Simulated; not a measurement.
**SrTiO₃: single-point calculation**

SrTiO₃ (5 atoms in the cell), computed with DFT, r2SCAN, PAW with the program's default frozen-core files, scalar-relativistic; levels and slopes about the band extrema at the converged density, no spin polarisation.

The structure derives from an entry of the Crystallography Open Database. Figures and captions count atoms from 1; the log counts them from 0 in places.

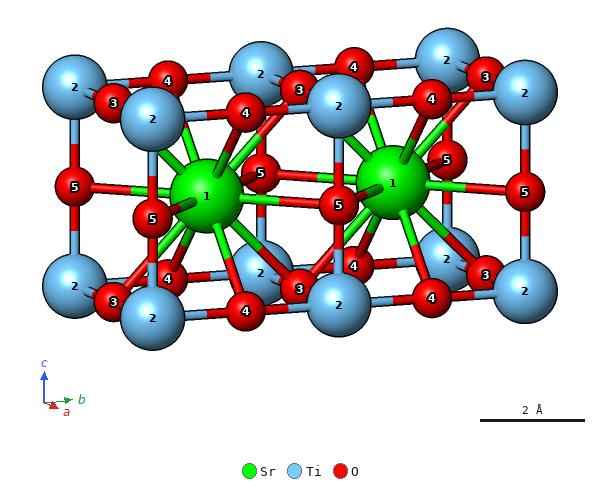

The structure as given in the input (ball-and-stick view of the cell of the calculation, repeated 1 × 2 × 1, seen slightly off an axis; atoms are numbered from 1 in the order of the input).

Summary

```json
{"quantity": "outcome", "value": "converged"}
{"quantity": "space group (tolerance 0.01 Å)", "value": "Pm-3m (221)"}
{"quantity": "electrons treated", "value": "40"}
{"quantity": "free energy", "value": "−7774.7230 eV"}
{"quantity": "Fermi energy", "value": "9.642 eV"}
{"quantity": "gap on the k-point mesh", "value": "2.26 eV"}
{"quantity": "hardware", "value": "1 thread of Intel Xeon @ 2.90GHz (Ice Lake), 64 GiB of memory available, shared host"}
{"quantity": "wall time", "value": "8.4 s"}
{"quantity": "peak memory", "value": "0.46 GiB"}
```

Input file
```yaml
crystal:
  lattice:
    - [3.90684626828, 0.0, 0.0]
    - [0.0, 3.90684626828, 0.0]
    - [0.0, 0.0, 3.90684626828]
  atoms:
    - { symbol: Sr, position: [0.5, 0.5, 0.5] }
    - { symbol: Ti, position: [0.0, 0.0, 0.0] }
    - { symbol: O, position: [0.5, 0.0, 0.0] }
    - { symbol: O, position: [0.0, 0.5, 0.0] }
    - { symbol: O, position: [0.0, 0.0, 0.5] }
kpoints:
  mp_grid: { grid: [6, 6, 6] }
scf:
  occupations: { method: fixed }
hamiltonian:
  xc: r2scan
  pseudopotentials: { kind: paw }
output:
  eigenstates:
    kpoints:
      - [0.0, 0.0, 0.0]
      - [0.003108969, 0.0, 0.0]
      - [0.006217939, 0.0, 0.0]
      - [0.012435878, 0.0, 0.0]
      - [0.0, 0.003108969, 0.0]
      - [0.0, 0.006217939, 0.0]
      - [0.0, 0.012435878, 0.0]
      - [0.0, 0.0, 0.003108969]
      - [0.0, 0.0, 0.006217939]
      - [0.0, 0.0, 0.012435878]
      - [0.002198373, 0.002198373, 0.0]
      - [0.004396747, 0.004396747, 0.0]
      - [0.008793494, 0.008793494, 0.0]
      - [0.001794964, 0.001794964, 0.001794964]
      - [0.003589929, 0.003589929, 0.003589929]
      - [0.007179857, 0.007179857, 0.007179857]
      - [0.001269231, 0.001269231, -0.002538463]
      - [0.002538463, 0.002538463, -0.005076926]
      - [0.005076926, 0.005076926, -0.010153852]
      - [-0.5, -0.5, -0.5]
      - [-0.496891031, -0.5, -0.5]
      - [-0.493782061, -0.5, -0.5]
      - [-0.487564122, -0.5, -0.5]
      - [-0.5, -0.496891031, -0.5]
      - [-0.5, -0.493782061, -0.5]
      - [-0.5, -0.487564122, -0.5]
      - [-0.5, -0.5, -0.496891031]
      - [-0.5, -0.5, -0.493782061]
      - [-0.5, -0.5, -0.487564122]
      - [-0.497801627, -0.497801627, -0.5]
      - [-0.495603253, -0.495603253, -0.5]
      - [-0.491206506, -0.491206506, -0.5]
      - [-0.498205036, -0.498205036, -0.498205036]
      - [-0.496410071, -0.496410071, -0.496410071]
      - [-0.492820143, -0.492820143, -0.492820143]
      - [-0.498730769, -0.498730769, -0.502538463]
      - [-0.497461537, -0.497461537, -0.505076926]
      - [-0.494923074, -0.494923074, -0.510153852]
      - [0.0, 0.0, 0.0]
      - [0.003108969, 0.0, 0.0]
      - [0.006217939, 0.0, 0.0]
      - [0.012435878, 0.0, 0.0]
      - [0.0, 0.003108969, 0.0]
      - [0.0, 0.006217939, 0.0]
      - [0.0, 0.012435878, 0.0]
      - [0.0, 0.0, 0.003108969]
      - [0.0, 0.0, 0.006217939]
      - [0.0, 0.0, 0.012435878]
      - [0.002198373, 0.002198373, 0.0]
      - [0.004396747, 0.004396747, 0.0]
      - [0.008793494, 0.008793494, 0.0]
      - [0.001794964, 0.001794964, 0.001794964]
      - [0.003589929, 0.003589929, 0.003589929]
      - [0.007179857, 0.007179857, 0.007179857]
      - [0.001269231, 0.001269231, -0.002538463]
      - [0.002538463, 0.002538463, -0.005076926]
      - [0.005076926, 0.005076926, -0.010153852]
    de_dk: true
    e_range: [-3, 5.260644296695]
checkpoint:
  read: ck
```

Run as:
```bash
dft run input.yaml --threads 1 --pin off --max-ram 3072MiB --backend cpu --events-out ev --progress --plain --runs-dir out
```

The program's output
```
Engine: dft, x86_64-unknown-linux-gnu
Pseudopotentials: kind: paw
Pseudopotential: Sr, paw, valence charge 10, recommended cutoff 500 eV (meta_gga), Sr.paw
Pseudopotential: Ti, paw, valence charge 12, recommended cutoff 500 eV (meta_gga), Ti.paw
Pseudopotential: O, paw, valence charge 6, recommended cutoff 500 eV (meta_gga), O.paw
Functional definition: r2SCAN
  parameter k0 = 0.174
  parameter k1 = 0.065
  parameter a1 = 4.9479
  exchange = r2scan_x(k0 = k0, k1 = k1, a1 = a1)
  correlation = r2scan_c
Crystal: 5 atoms, lattice volume = 59.632 Å³
Basis set: ecut = 500 eV, 1503 PW (Γ), exchange–correlation on 120×120×120 points (64 copies of the dense FFT grid, shifted against one another)
Bands: 25, of which v1, the nominal top of the filled ones, is band 20 counted from 1 (19 counted from 0)
Symmetry: 48 space group operations
Space group: Pm-3m (ITA 221), of the structure as read, at distance tolerance 3.9e-5 Å
k-points: 20 of 216
Non-local potential: Sr, projectors of the file, l = 0: 3, l = 1: 2, l = 2: 2
Non-local potential: Ti, projectors of the file, l = 0: 3, l = 1: 2, l = 2: 3, l = 3: 1
Non-local potential: O, projectors of the file, l = 0: 2, l = 1: 2, l = 2: 1
PAW form: soft (Blöchl's): semilocal exchange-correlation on the pseudo side does not see the compensation charge
PAW frozen core: Sr, regenerated for the run's functional (the file was generated under x = pbe(κ = 0.804, μ = 0.2195149727645171), c = pbe(β = 0.06672455060314922))
PAW frozen core: Ti, regenerated for the run's functional (the file was generated under x = pbe(κ = 0.804, μ = 0.2195149727645171), c = pbe(β = 0.06672455060314922))
PAW frozen core: O, regenerated for the run's functional (the file was generated under x = pbe(κ = 0.804, μ = 0.2195149727645171), c = pbe(β = 0.06672455060314922))
PAW one-centre angular grid: Sr, 302 points (default); XC on 160 Gauss nodes
PAW one-centre angular grid: Ti, 590 points (default); XC on 160 Gauss nodes
PAW one-centre angular grid: O, 302 points (default); XC on 160 Gauss nodes
Initial density: read from a saved state, or passed on in memory by an earlier SCF of this step, an earlier step, the calling program or the single point that the run made first
Stability of the state it starts from, as read at its close in the unpolarized treatment: not read negative (Ritz values of 1 − χ₀K, real part plus size of imaginary part, from 0.93 to 1.0, by its mixing steps under the symmetry group of the SCF that read it)
Initial wavefunctions: pseudopotential atomic-orbital guess
Functional: x = r2scan, c = r2scan; τ floored in thin density (d = 2e-4 eV/Å³)
iter 1 solved again at ethr=2.10e-7 eV; its pass at ethr=3.10e-3 eV (dr2=8.42e-5 eV) is discarded
SCF iter   1: F=—  HF=-7774.722981 eV  |F-HF|=—  |Δ(HF+E_count)|=         —  Δρ=2.25e-6  dr2=2.54e-9  dr2_τ=2.40e-10  ethr=2.10e-7  ⟨swp⟩=4.0  Hψ=3580  notcnv=0  defer=53
eigensolver tolerance schedule: the retry pair's looser diagonalisation over-reported the residual by 33140.31 of it (diagonalisation noise at an unbounded share of the residual, at the tolerance the schedule requests for it); recorded, not acted on — ethr = c·dr2/N_el stays at c = 1.0e-1
preconditioner: auto → Resta (q_TF=auto, 2.553 Å⁻¹)  ε∞=5.1  [insulator: Δε(μ)=2.261 eV  Ē_g=12.957 eV  n_scr=18 (ndim 8)  ℏωp=26.3 eV  f_vac=0.000  ε∞_Penn≈5.1]
SCF iter   2: F=—  HF=-7774.722980 eV  |F-HF|=—  |Δ(HF+E_count)|=   9.16e-7  Δρ=2.26e-6  dr2=2.33e-9  dr2_τ=4.82e-10  ethr=6.35e-12  ⟨swp⟩=4.0  Hψ=1460  notcnv=0  defer=46
SCF iter   3: F=—  HF=-7774.722980 eV  |F-HF|=—  |Δ(HF+E_count)|=  4.31e-10  Δρ=9.46e-7  dr2=4.08e-10  dr2_τ=4.77e-11  ethr=5.83e-12  ⟨swp⟩=2.4  Hψ=687  notcnv=0  defer=46
SCF iter   4: F=—  HF=-7774.722980 eV  |F-HF|=—  |Δ(HF+E_count)|=  7.82e-11  Δρ=5.66e-7  dr2=1.52e-10  dr2_τ=1.55e-11  ethr=1.02e-12  ⟨swp⟩=1.1  Hψ=491  notcnv=0  defer=46
SCF iter   5: F=—  HF=-7774.722980 eV  |F-HF|=—  |Δ(HF+E_count)|=  2.91e-11  Δρ=3.26e-7  dr2=5.33e-11  dr2_τ=5.14e-12  ethr=1.00e-12  ⟨swp⟩=1.0  Hψ=480  notcnv=0  defer=46
SCF iter   6: F=—  HF=-7774.722980 eV  |F-HF|=—  |Δ(HF+E_count)|=  5.46e-12  Δρ=3.01e-7  dr2=4.57e-11  dr2_τ=4.29e-12  ethr=1.00e-12  ⟨swp⟩=1.0  Hψ=480  notcnv=0  defer=46
SCF iter   7: F=—  HF=-7774.722980 eV  |F-HF|=—  |Δ(HF+E_count)|=  3.64e-12  Δρ=2.46e-7  dr2=3.01e-11  dr2_τ=2.88e-12  ethr=1.00e-12  ⟨swp⟩=1.0  Hψ=480  notcnv=0  defer=46
SCF iter   8: F=—  HF=-7774.722980 eV  |F-HF|=—  |Δ(HF+E_count)|=  6.37e-12  Δρ=1.42e-7  dr2=1.01e-11  dr2_τ=9.67e-13  ethr=1.00e-12  ⟨swp⟩=8.7  Hψ=2131  notcnv=0
SCF iter   9: F=-7774.722980 eV  HF=-7774.722980 eV  |F-HF|=5.46e-12  |Δ(HF+E_count)|=  9.09e-13  Δρ=1.09e-7  dr2=5.86e-12  dr2_τ=5.62e-13  ethr=1.00e-12  ⟨swp⟩=2.0  Hψ=733  notcnv=0
SCF 1 converged in 9 iterations: F = -7774.722980 eV  dr2 = 5.86e-12
  greatest PAW one-centre occupation: 1.000 electrons in one spin orbital (limit 2), on the Ti atom at site 1 (counted from 0), in its partial waves of l = 1
NSCF: frozen V_eff on 57 k-points
SCF converged after 9 iterations
Free energy (F): -7774.722980 eV
Harris-Foulkes:  -7774.722980 eV  (|F-HF|=5.46e-12)
Internal energy: -7774.722980 eV  (E = F + TS)
E sigma→0 (E₀):  -7774.722980 eV
Fermi energy:    9.642466 eV
--- Per-component energies (eV) ---
  E_band       = -242.049337
  E_kinetic    = 1051.752812
  E_local      = -2383.624453  (includes V_loc(G=0)·N_el)
  E_nonlocal   = 344.406993
  E_hartree    = 834.123463
  E_xc         = -481.618240
  E_vxc        = -634.328531  (∫ρ·V_xc dr)
  E_paw        = -4249.335830  (= ΣΔE_a)
  E_vpaw       = -327.608655  (= ΣTr[D̂ρ^β])
  E_aug_tail   = 0.003482  (compensation charges beyond the density's cutoff)
  E_vtau       = 39.102184  (kinetic-family band-sum trace: ∫τ·v_τ [+ j·A + Jᵃ·Aᵃ] dr)
  E_ewald      = -2889.935891
  E_core_change = -0.495316  (= ΣΔE_core)
  E_smearing   = -0.000000  (= −TS)
  E_closure    = -0.000000  (closes the sum)
  Σ components = -7774.722980   (vs F -7774.722980, Δ=0.00e0)
--- Band table (eV; the first three rows and the last of 20) ---
  k-point 0: bands = ["-49.0459", "-24.2271", "-24.2271", "-24.2271", "-24.0987", "-8.7769", "-7.8173", "-7.8173", "-5.4764", "-5.4764", "-5.4764", "6.7569", "6.7569", "6.7569", "8.4309", "8.4309", "8.4309", "9.2759", "9.2759", "9.2759", "11.9031", "11.9031", "11.9031", "14.2806", "14.2806"]
  k-point 1: bands = ["-49.0456", "-24.2651", "-24.2263", "-24.2263", "-24.0739", "-8.7740", "-7.8082", "-7.7928", "-5.4645", "-5.4645", "-5.3376", "6.4004", "6.7444", "6.7444", "8.1153", "8.1153", "8.2138", "8.5237", "9.1282", "9.1282", "11.9406", "12.4522", "12.4522", "14.2855", "15.0536"]
  k-point 2: bands = ["-49.0449", "-24.3241", "-24.2248", "-24.2248", "-24.0412", "-8.8538", "-7.7900", "-7.6074", "-5.4404", "-5.4404", "-5.0930", "5.6252", "6.7383", "6.7383", "7.5285", "7.5554", "7.5554", "7.8297", "8.9555", "8.9555", "12.0179", "13.3714", "13.3714", "14.2920", "16.1548"]
  k-point 19: bands = ["-49.0419", "-24.2980", "-24.2980", "-24.2980", "-24.0375", "-7.4406", "-7.4406", "-7.4406", "-5.7352", "-5.7352", "-5.7352", "4.9344", "5.3493", "5.3493", "5.8675", "5.8675", "5.8675", "9.6425", "9.6425", "9.6425", "14.4901", "14.4901", "14.4901", "17.3264", "17.3264"]
```

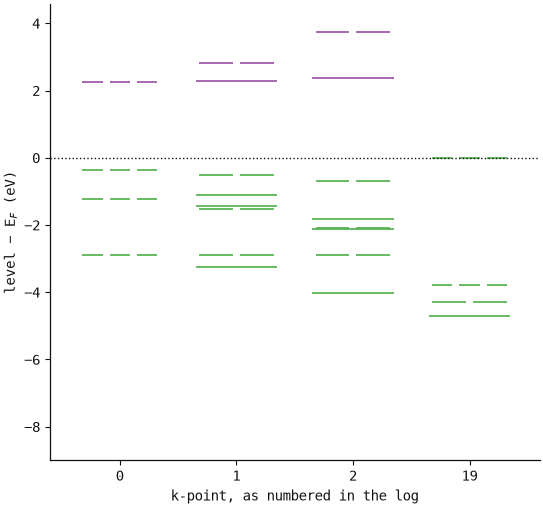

Kohn–Sham levels near the Fermi level (dotted) at the few k-points that the log prints; levels within 0.02 eV of each other stand side by side. Among these points the highest filled and lowest empty levels are 2.26 eV apart, which is the gap on the mesh.
